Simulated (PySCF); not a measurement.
# UHF/cc-pVDZ (density fitting, COSMO aniline) run of NH (imidogen)

What is the adiabatic ionisation energy of NH (imidogen) at UHF/cc-pVDZ (density fitting, COSMO aniline)? Input form: a Python script.

Program for the calculation: PySCF 2.14.0.

2 further runs of the same task are left out: 1 that didn't finish, 1 set aside as unsound or not needed.

**Experimental background.**

Q: What is the bond length?
A: The isotope-independent Born–Oppenheimer equilibrium distance is 103.606721 ± 0.000013 pm, derived from a Dunham analysis of rotational and ro-vibrational data for NH, ¹⁵NH, ND and ¹⁵ND [1].

Q: What are the rotational constants of ¹⁵ND?
A: Millimetre and submillimetre-wave spectroscopy of a discharge in ¹⁵N₂, D₂ and argon, in a cell cooled by liquid nitrogen, gives B₀ = 261083.4809 ± 0.0096 MHz and B₁ = 253597.797 ± 0.024 MHz, with 1σ statistical errors [1]. Zero-point motion places B₀ about 1.4 % below the equilibrium constant, as half the step from B₀ to B₁ shows.

Q: How large is the spin-spin splitting?
A: For ¹⁵ND in v = 0, the same spectra give the electron spin-spin parameter λ₀ = 27544.852 ± 0.022 MHz [1]; the zero-field splitting D is 2λ.

Q: What are the hyperfine constants?
A: In v = 0 of ¹⁵ND, the Fermi contact constants b_F are −26.519 ± 0.020 MHz for ¹⁵N and −10.062 ± 0.021 MHz for D, and the dipolar constants c are 95.154 ± 0.056 MHz and 14.236 ± 0.078 MHz [1]. The deuterium quadrupole coupling eQq is 0.271 ± 0.093 MHz [1], so its 1σ error is about a third of the value.

Q: Where does NH emit?
A: A peak at 336.0 nm in the optical emission of an Ar/H₂/N₂ hollow cathode discharge is attributed, with reference to earlier work, to the A ³Π–X ³Σ⁻ band [2]. It is the position of an emission band, not a vertical excitation energy.

Sources

[1] "The rotational spectrum of $^{15}$ND. Isotopic-independent Dunham-type analysis of the imidogen radical" (2018, arXiv:1811.02370)
[2] "Generation of Ammonia in a Pulsed Hollow Cathode Discharge Operated in an Ar/H2/N2 Gas Mixture Detected by Fourier Transform Infrared" (2024, doi:10.1021/acssuschemeng.4c08054)

The runs below aren't set against these values.

**1. The system as given**

NH has 2 atoms, charge 0, and is taken as a triplet. As SMILES, `[NH]`. Geometry: the measured bond length. The run starts from this shape.

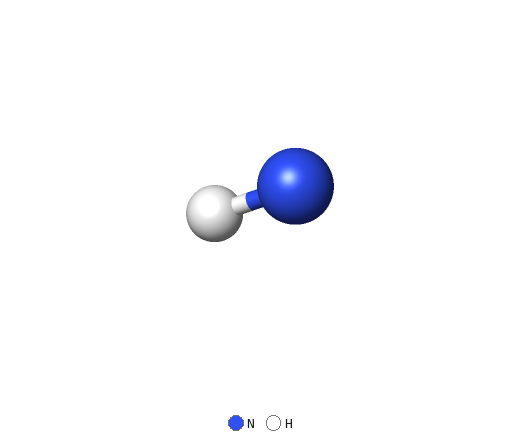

The structure, seen from a chosen angle (nitrogen blue, hydrogen white).

**2. A structure relaxation at UHF/cc-pVDZ (density fitting, COSMO aniline)**

Input file run.py:

```python
# imidogen
from pyscf import gto, solvent
from pyscf import df
from pyscf.geomopt.geometric_solver import kernel as optimise

molecule = gto.M(
    atom='''
N
H 1 1.03621
''',
    verbose=3,
    basis='cc-pvdz',
    spin=2,
    max_memory=1860,
    charge=0,
)

mf = molecule.UHF()
mf = mf.density_fit(auxbasis=df.aug_etb(molecule, beta=2.0))
mf = mf.PCM()
mf.with_solvent.method = 'COSMO'
mf.with_solvent.eps = 6.8882
mf.max_cycle = 100
converged, mol_eq = optimise(mf, maxsteps=50, convergence_set='GAU_LOOSE')
print('converged:', converged)
print(mol_eq.tostring())

mf.reset(mol_eq)
molecule = mol_eq
mf.kernel()
if not mf.converged:
    mf = mf.newton().run(mf.mo_coeff, mf.mo_occ)
e_final = mf.e_tot
print('Final energy', e_final)
mf.analyze()
```

On the command line:

```sh
OMP_NUM_THREADS=1 python run.py
```

The program printed:

```text
convergence_set           GAU_LOOSE
maxiter                   50
----------------------------------------------------------
Custom engine selected.
Bonds will be generated from interatomic distances less than 1.20 times sum of covalent radii
6 internal coordinates being used (instead of 6 Cartesians)
Internal coordinate system (atoms numbered from 1):
Distance 1-2
Translation-X 1-2
Translation-Y 1-2
Translation-Z 1-2
Rotation-A 1-2
Rotation-B 1-2
Rotation-C 1-2
> ===== Optimization Info: ====
> Job type: Energy minimization
> Maximum number of optimization cycles: 50
> Initial / maximum trust radius (Angstrom): 0.100 / 0.300
> Convergence Criteria:
> Will converge when all 5 criteria are reached:
>  |Delta-E| < 1.00e-06
>  RMS-Grad  < 1.70e-03
>  Max-Grad  < 2.50e-03
>  RMS-Disp  < 6.70e-03
>  Max-Disp  < 1.00e-02
> === End Optimization Info ===

Geometry optimization cycle 1
Cartesian coordinates (Angstrom)
 Atom        New coordinates             dX        dY        dZ
   N   0.000000   0.000000   0.000000    0.000000  0.000000  0.000000
   H   1.036210   0.000000   0.000000    0.000000  0.000000  0.000000

WARN: Mole.unit (angstrom) is changed to Bohr

WARN: PCM is an experimental feature. It is still in testing.
Features and APIs may be changed in the future.

WARN: HOMO -0.192562612745848 >= LUMO -0.192562612745851

converged SCF energy = -54.9703417993809  <S^2> = 2.0137241  2S+1 = 3.0091355
--------------- PCMDFUHF_Scanner (+PCM) gradients ---------------
         x                y                z
0 N    -0.0056177819     0.0000000000    -0.0000000000
1 H     0.0056177819    -0.0000000000     0.0000000000
----------------------------------------------
cycle 1: E = -54.9703417994  dE = -54.9703  norm(grad) = 0.00794474
Step    0 : Gradient = 5.618e-03/5.618e-03 (rms/max) Energy = -54.9703417994
Hessian Eigenvalues: 5.00000e-02 5.00000e-02 5.00000e-02 ... 5.00000e-02 5.00000e-02 4.18493e-01

Geometry optimization cycle 2
Cartesian coordinates (Angstrom)
 Atom        New coordinates             dX        dY        dZ
   N   0.003552  -0.000000   0.000000    0.003552 -0.000000  0.000000
   H   1.032658   0.000000  -0.000000   -0.003552  0.000000 -0.000000

WARN: PCM is an experimental feature. It is still in testing.
Features and APIs may be changed in the future.

converged SCF energy = -54.9703788183113  <S^2> = 2.0134832  2S+1 = 3.0089754
--------------- PCMDFUHF_Scanner (+PCM) gradients ---------------
         x                y                z
0 N     0.0001463547     0.0000000000    -0.0000000000
1 H    -0.0001463547    -0.0000000000    -0.0000000000
----------------------------------------------
cycle 2: E = -54.9703788183  dE = -3.70189e-05  norm(grad) = 0.000206977
Step    1 : Displace = 3.552e-03/3.552e-03 (rms/max) Trust = 1.000e-01 (=) Grad = 1.464e-04/1.464e-04 (rms/max) E (change) = -54.9703788183 (-3.702e-05) Quality = 0.982
Hessian Eigenvalues: 5.00000e-02 5.00000e-02 5.00000e-02 ... 5.00000e-02 5.00000e-02 4.29396e-01

Geometry optimization cycle 3
Cartesian coordinates (Angstrom)
 Atom        New coordinates             dX        dY        dZ
   N   0.003462  -0.000000   0.000000   -0.000090 -0.000000  0.000000
   H   1.032748   0.000000  -0.000000    0.000090  0.000000  0.000000

WARN: PCM is an experimental feature. It is still in testing.
Features and APIs may be changed in the future.

converged SCF energy = -54.9703788426773  <S^2> = 2.0134883  2S+1 = 3.0089787
--------------- PCMDFUHF_Scanner (+PCM) gradients ---------------
         x                y                z
0 N    -0.0000041258     0.0000000000     0.0000000000
1 H     0.0000041258     0.0000000000    -0.0000000000
----------------------------------------------
cycle 3: E = -54.9703788427  dE = -2.4366e-08  norm(grad) = 5.83475e-06
Step    2 : Displace = 9.018e-05/9.018e-05 (rms/max) Trust = 1.414e-01 (+) Grad = 4.126e-06/4.126e-06 (rms/max) E (change) = -54.9703788427 (-2.437e-08) Quality = 0.977
Hessian Eigenvalues: 5.00000e-02 5.00000e-02 5.00000e-02 ... 5.00000e-02 5.00000e-02 4.29396e-01
Converged! =D

converged: True
N           0.00346161       -0.00000000        0.00000000
H           1.03274839        0.00000000       -0.00000000

WARN: PCM is an experimental feature. It is still in testing.
Features and APIs may be changed in the future.

WARN: HOMO -0.193267063359194 >= LUMO -0.193267063359197

converged SCF energy = -54.9703788426882  <S^2> = 2.013489  2S+1 = 3.0089792
Final energy -54.97037884268817
**** MO energy ****
                             alpha | beta                alpha | beta
MO #1   energy= -15.6288664924029  | -15.5668361544427  occ= 1 | 1
MO #2   energy= -1.16239106685223  | -0.911154540291668 occ= 1 | 1
MO #3   energy= -0.576817191606137 | -0.499813680133391 occ= 1 | 1
MO #4   energy= -0.53382999768504  | 0.161908716274171  occ= 1 | 0
MO #5   energy= -0.533829997685035 | 0.161908716274177  occ= 1 | 0
MO #6   energy= 0.209975937315355  | 0.232379709988108  occ= 0 | 0
MO #7   energy= 0.773534578284611  | 0.800267393874475  occ= 0 | 0
MO #8   energy= 0.898518152855364  | 0.986030266335106  occ= 0 | 0
MO #9   energy= 0.898518152855368  | 1.09496177337325   occ= 0 | 0
MO #10  energy= 0.945363175668977  | 1.09496177337326   occ= 0 | 0
MO #11  energy= 1.23143310820182   | 1.30935384756687   occ= 0 | 0
MO #12  energy= 1.44560420185091   | 1.49259163803484   occ= 0 | 0
MO #13  energy= 1.44560420185091   | 1.49259163803484   occ= 0 | 0
MO #14  energy= 1.9660541395789    | 2.17074860371625   occ= 0 | 0
MO #15  energy= 1.96605433243729   | 2.17074879657465   occ= 0 | 0
MO #16  energy= 2.21723894966811   | 2.2691651413408    occ= 0 | 0
MO #17  energy= 2.45093721296561   | 2.52880515753444   occ= 0 | 0
MO #18  energy= 2.45093721296562   | 2.52880515753445   occ= 0 | 0
MO #19  energy= 3.15308363574583   | 3.18946272834681   occ= 0 | 0

To work with the spin densities directly, `use mulliken_meta_spin()` only printing them here.

 ** Mulliken spin pop alpha/beta on meta-lowdin orthogonal AOs **
 ** Mulliken Spin Density (per atom)  **
spin density of  0 N =      2.08474
spin density of  1 H =     -0.08474
 ** Mulliken pop alpha/beta on meta-lowdin orthogonal AOs **
 ** Mulliken atomic charges   ( Nelec_alpha | Nelec_beta ) **
charge of  0N =     -0.20947  (     4.64711      2.56237 )
charge of  1H =      0.20947  (     0.35289      0.43763 )
Dipole moment(X, Y, Z, Debye):  1.87544,  0.00000, -0.00000
```

It took 1.9 s on 1 thread of Arm Neoverse V2, shared host; peak memory 0.16 GiB.

The path in brief:

| step | energy from the first frame kept (eV) | largest force (eV/Å) |
| --- | --- | --- |
| 0 | 0.0000 | 0.2889 |
| 1 | -0.0010 | 0.0075 |
| 2 | -0.0010 | 0.0002 |

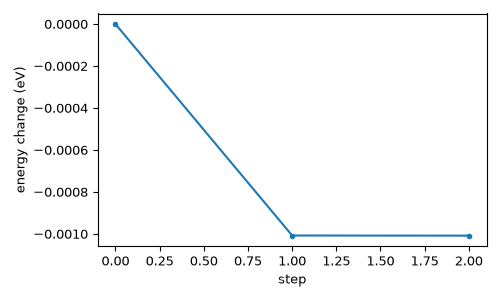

Energy along the run.

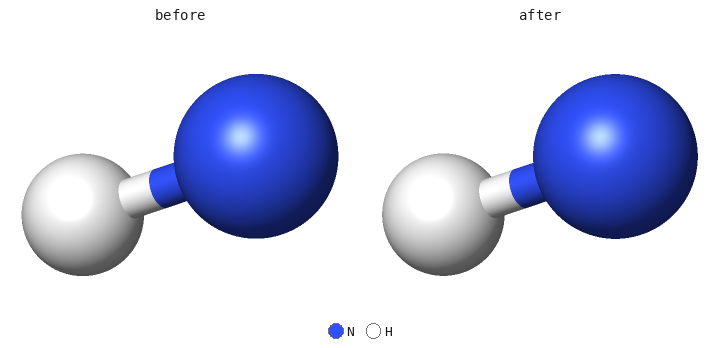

Before and after, at one scale.

After the run. Bond lengths: N1–H2 1.029 Å.

**3. The doublet cation at the same level**

Input file input.py:

```python
from pyscf import gto, solvent
from pyscf import df
from pyscf.geomopt.geometric_solver import kernel as optimise

molecule = gto.M(
    atom='''
N
H 1 1.03621
''',
    spin=1,
    max_memory=1860,
    basis='cc-pvdz',
    charge=1,
    verbose=3,
)

myscf = molecule.UHF()
myscf = myscf.density_fit(auxbasis=df.aug_etb(molecule, beta=2.0))
myscf = myscf.PCM()
myscf.with_solvent.method = 'COSMO'
myscf.with_solvent.eps = 6.8882
myscf.max_cycle = 100
converged, mol_eq = optimise(myscf, maxsteps=50, convergence_set='GAU_LOOSE')
print('converged:', converged)
print(mol_eq.tostring())

myscf.reset(mol_eq)
molecule = mol_eq
myscf.kernel()
if not myscf.converged:
    myscf = myscf.newton().run(myscf.mo_coeff, myscf.mo_occ)
e_tot = myscf.e_tot
print('E = %.10f Eh' % e_tot)
dip = myscf.dip_moment()
pop, q = myscf.mulliken_pop()
```

On the command line:

```sh
OMP_NUM_THREADS=1 python input.py
```

The program printed:

```text
convergence_set           GAU_LOOSE
maxiter                   50
----------------------------------------------------------
Custom engine selected.
Bonds will be generated from interatomic distances less than 1.20 times sum of covalent radii
6 internal coordinates being used (instead of 6 Cartesians)
Internal coordinate system (atoms numbered from 1):
Distance 1-2
Translation-X 1-2
Translation-Y 1-2
Translation-Z 1-2
Rotation-A 1-2
Rotation-B 1-2
Rotation-C 1-2
> ===== Optimization Info: ====
> Job type: Energy minimization
> Maximum number of optimization cycles: 50
> Initial / maximum trust radius (Angstrom): 0.100 / 0.300
> Convergence Criteria:
> Will converge when all 5 criteria are reached:
>  |Delta-E| < 1.00e-06
>  RMS-Grad  < 1.70e-03
>  Max-Grad  < 2.50e-03
>  RMS-Disp  < 6.70e-03
>  Max-Disp  < 1.00e-02
> === End Optimization Info ===

Geometry optimization cycle 1
Cartesian coordinates (Angstrom)
 Atom        New coordinates             dX        dY        dZ
   N   0.000000   0.000000   0.000000    0.000000  0.000000  0.000000
   H   1.036210   0.000000   0.000000    0.000000  0.000000  0.000000

WARN: Mole.unit (angstrom) is changed to Bohr

WARN: PCM is an experimental feature. It is still in testing.
Features and APIs may be changed in the future.

converged SCF energy = -54.6145627357143  <S^2> = 0.7555267  2S+1 = 2.0055191
--------------- PCMDFUHF_Scanner (+PCM) gradients ---------------
         x                y                z
0 N     0.0142919764     0.0000000000    -0.0000000000
1 H    -0.0142919764    -0.0000000000     0.0000000000
----------------------------------------------
cycle 1: E = -54.6145627357  dE = -54.6146  norm(grad) = 0.0202119
Step    0 : Gradient = 1.429e-02/1.429e-02 (rms/max) Energy = -54.6145627357
Hessian Eigenvalues: 5.00000e-02 5.00000e-02 5.00000e-02 ... 5.00000e-02 5.00000e-02 4.18493e-01

Geometry optimization cycle 2
Cartesian coordinates (Angstrom)
 Atom        New coordinates             dX        dY        dZ
   N  -0.009036  -0.000000   0.000000   -0.009036 -0.000000  0.000000
   H   1.045246   0.000000  -0.000000    0.009036  0.000000 -0.000000

WARN: PCM is an experimental feature. It is still in testing.
Features and APIs may be changed in the future.

converged SCF energy = -54.6148004445263  <S^2> = 0.755677  2S+1 = 2.005669
--------------- PCMDFUHF_Scanner (+PCM) gradients ---------------
         x                y                z
0 N    -0.0000998044    -0.0000000000     0.0000000000
1 H     0.0000998044     0.0000000000    -0.0000000000
----------------------------------------------
cycle 2: E = -54.6148004445  dE = -0.000237709  norm(grad) = 0.000141145
Step    1 : Displace = 9.036e-03/9.036e-03 (rms/max) Trust = 1.000e-01 (=) Grad = 9.980e-05/9.980e-05 (rms/max) E (change) = -54.6148004445 (-2.377e-04) Quality = 0.974
Hessian Eigenvalues: 5.00000e-02 5.00000e-02 5.00000e-02 ... 5.00000e-02 5.00000e-02 4.21416e-01

Geometry optimization cycle 3
Cartesian coordinates (Angstrom)
 Atom        New coordinates             dX        dY        dZ
   N  -0.008973  -0.000000   0.000000    0.000063  0.000000 -0.000000
   H   1.045183  -0.000000  -0.000000   -0.000063 -0.000000  0.000000

WARN: PCM is an experimental feature. It is still in testing.
Features and APIs may be changed in the future.

converged SCF energy = -54.6148004569959  <S^2> = 0.75567609  2S+1 = 2.0056681
--------------- PCMDFUHF_Scanner (+PCM) gradients ---------------
         x                y                z
0 N    -0.0000050057     0.0000000000    -0.0000000000
1 H     0.0000050057    -0.0000000000     0.0000000000
----------------------------------------------
cycle 3: E = -54.614800457  dE = -1.24695e-08  norm(grad) = 7.07908e-06
Step    2 : Displace = 6.266e-05/6.266e-05 (rms/max) Trust = 1.414e-01 (+) Grad = 5.006e-06/5.006e-06 (rms/max) E (change) = -54.6148004570 (-1.247e-08) Quality = 1.055
Hessian Eigenvalues: 5.00000e-02 5.00000e-02 5.00000e-02 ... 5.00000e-02 5.00000e-02 4.21416e-01
Converged! =D

converged: True
N          -0.00897332       -0.00000000        0.00000000
H           1.04518332       -0.00000000       -0.00000000

WARN: PCM is an experimental feature. It is still in testing.
Features and APIs may be changed in the future.

converged SCF energy = -54.6148004703817  <S^2> = 0.75567595  2S+1 = 2.0056679
E = -54.6148004704 Eh

WARN: System has nonzero charge 1; the dipole moment is origin-dependent.
Location of origin: [0. 0. 0.]

Dipole moment(X, Y, Z, Debye):  2.58831, -0.00000,  0.00000
 ** Mulliken pop       alpha | beta **
pop of  0 N 1s        1.00116 | 1.00028
pop of  0 N 2s        0.52514 | 0.48279
pop of  0 N 3s        0.42010 | 0.43728
pop of  0 N 2px       0.52583 | 0.49393
pop of  0 N 2py       0.51902 | 0.00000
pop of  0 N 2pz       0.18554 | 0.00000
pop of  0 N 3px       0.21859 | 0.22326
pop of  0 N 3py       0.21271 | 0.00000
pop of  0 N 3pz       0.07604 | 0.00000
pop of  0 N 3dxy      0.00050 | 0.00000
pop of  0 N 3dyz      0.00046 | 0.00031
pop of  0 N 3dz^2     0.00133 | 0.00118
pop of  0 N 3dxz      0.00018 | 0.00000
pop of  0 N 3dx2-y2    0.00365 | 0.00422
pop of  1 H 1s        0.28689 | 0.33119
pop of  1 H 2s       -0.00703 | 0.00185
pop of  1 H 2px       0.02388 | 0.02369
pop of  1 H 2py       0.00444 | 0.00000
pop of  1 H 2pz       0.00159 | 0.00000
In total             4.00000 | 3.00000
 ** Mulliken atomic charges   ( Nelec_alpha | Nelec_beta ) **
charge of  0N =      0.66650  (     3.69024      2.64326 )
charge of  1H =      0.33350  (     0.30976      0.35674 )
```

Wall time 1.9 s (1 thread of Arm Neoverse V2, shared host); peak memory 0.16 GiB.

Step by step:

| step | energy from the first frame kept (eV) | largest force (eV/Å) |
| --- | --- | --- |
| 0 | 0.0000 | 0.7349 |
| 1 | -0.0065 | 0.0051 |
| 2 | -0.0065 | 0.0003 |

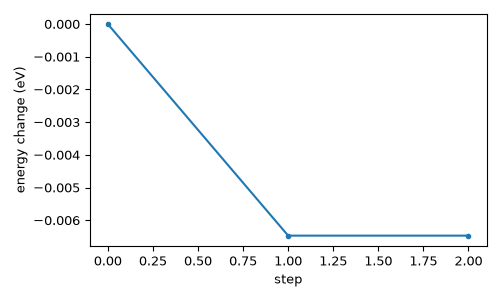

Energy along the run.

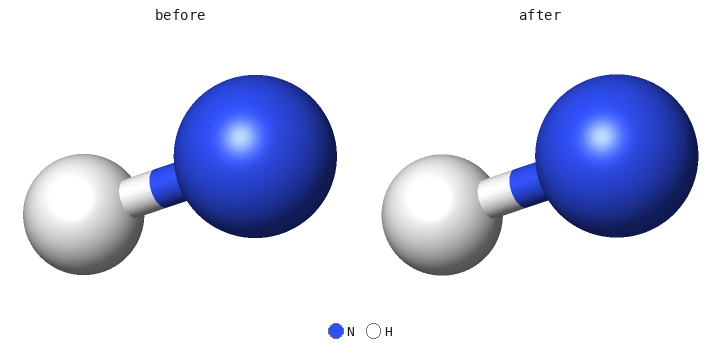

Before and after, at one scale.

After the run. Bond lengths: N1–H2 1.054 Å.

**4. What came out**

At UHF/cc-pVDZ (density fitting, COSMO aniline):

| quantity | value |
| --- | --- |
| triplet NH: total energy at the end | -54.97038 Eh |
| triplet NH: dipole moment | 1.88 D |
| triplet NH: HOMO energy (highest over α and β) | -13.60 eV |
| triplet NH: LUMO energy (lowest over α and β) | 4.41 eV |
| triplet NH: bond length | 1.029 Å |
| triplet NH: solvent term in the energy | -11.3 kJ/mol |
| triplet NH: ⟨S²⟩ | 2.013 |
| doublet cation: total energy at the end | -54.61480 Eh |
| doublet cation: HOMO energy (highest over α and β) | -21.31 eV |
| doublet cation: LUMO energy (lowest over α and β) | -5.01 eV |
| doublet cation: bond length | 1.054 Å |
| doublet cation: solvent term in the energy | -307.1 kJ/mol |
| doublet cation: ⟨S²⟩ | 0.756 |
| adiabatic ionisation energy (to the doublet cation, no zero-point term) | 9.676 eV |

In words: The adiabatic ionisation energy (to the doublet cation, no zero-point term) is 9.68 eV (934 kJ/mol). The optimisation (triplet NH) took 2 steps and changed the energy by -0.001 eV. The optimisation (doublet cation) took 2 steps and changed the energy by -0.006 eV.
